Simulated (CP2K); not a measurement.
System: NiO₂, space group P-3m1 (No. 164).

The given structure:
```xyz
3
Lattice="2.7988 0.0000 0.0000 -1.3994 2.4238 0.0000 0.0000 0.0000 4.6183" Properties=species:S:1:pos:R:3 pbc="T T T"
Ni    0.0000    0.0000    2.3091
O     0.0000    1.6159    1.3576
O     1.3994    0.8079    3.2607
```

How it was computed, with CP2K 2026.2: DFT in Gaussian orbitals with a plane-wave density, collinear spins; energies at scaled volumes of the given cell, shape and fractions fixed, counted from the fit's minimum, third-order Birch-Murnaghan fit. Level: PBEsol, collinear spin.

k mesh 11×11×6; occupations Fermi–Dirac; smearing width 0.05 eV; potentials GTH PBE with UZH TZVP basis (short range sets on d metals); density cutoff 8163 eV; program settings ngrids 5, basis sets Ni TZVP-MOLOPT-SR-GTH-q18, basis sets O TZVP-MOLOPT-PBE-GTH-q6, cutoff ry 600 Ry, rel cutoff ry 60 Ry.

Predict the energy and pressure against volume. The volume takes the values 9.82, 10.03, 10.23, 10.44, 10.65, 10.86, 11.07 Å³/atom.

A third-order Birch–Murnaghan fit gives V0 = 10.29 Å³/atom, B0 = 205 GPa and B′ = 4.6. The energy is 15.09 meV/atom at volume 9.82 Å³/atom and 33.07 meV/atom at 11.07 Å³/atom; the lowest computed point is at volume 10.23 Å³/atom (0.18 meV/atom). The pressure falls from 10.71 GPa at volume 9.82 Å³/atom to −12.66 GPa at 11.07 Å³/atom, and changes sign near 10.29 Å³/atom.

```csv
volume (Å³/atom),energy (meV/atom),pressure (GPa)
9.82,15.09,10.71
10.03,4.50,5.63
10.23,0.18,1.09
10.44,1.45,-2.96
10.65,7.70,-6.57
10.86,18.40,-9.79
11.07,33.07,-12.66
```

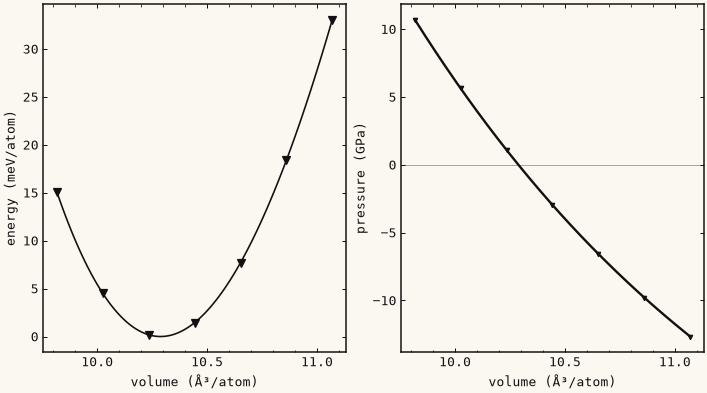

Keep in mind: shape and atomic fractions are frozen while scaling, which makes layered, chain and framework solids too stiff.

Run time: the PBEsol equation of state behind this (3 atoms in its input) took 18 min (wall time) on one thread of Intel Xeon Platinum 8488C (Sapphire Rapids). The host was shared with other jobs.
